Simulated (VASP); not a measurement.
# Where the states of MgH₁₂Cl₂O₆ lie

MgH₁₂Cl₂O₆ (space group C2/m, No. 12), a = 9.663 Å, b = 6.900 Å, c = 6.062 Å and β = 94.0°. Calculated in VASP with the PBEsol functional (7 × 7 × 7 k-points). The curves are smoothed (Gaussian, σ = 0.1 eV). Projections count the spheres around the atoms, so they don't add up to the total; percentages are shares of the projected part. Zero is the top of the valence band.

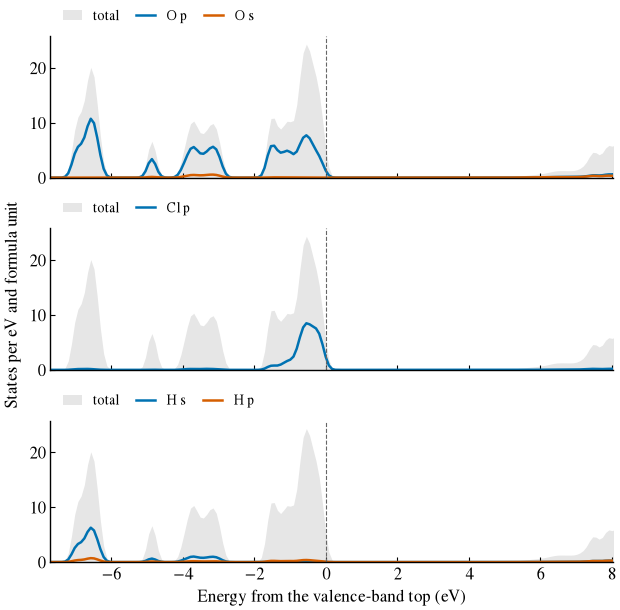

## Questions

1. Where in the plot is the highest peak of filled states, and what makes it?
2. Which shell makes up most of the top of the valence band?
3. Which shell gives the states between −7.1 and −6.2 eV, and how many electrons per formula unit do they hold?

## Answers

1. Near −0.5 eV; a mix of Cl p (52 %) and O p (45 %).
2. A mix of Cl p (51 %) and O p (46 %), counted over the uppermost 1 eV.
3. A mix of O p (60 %) and H s (35 %); 12 electrons.

PBEsol as a rule gives too small a gap. The cell's volume is 5 % below the measured one.

Run time: 2.5 min on 8 MPI ranks of Intel Xeon 6975P-C (Granite Rapids), shared host (VASP, SCF and DOS, PBEsol, MgH12Cl2O6, 21 atoms, k-mesh 7×7×7, cutoff 520 eV).
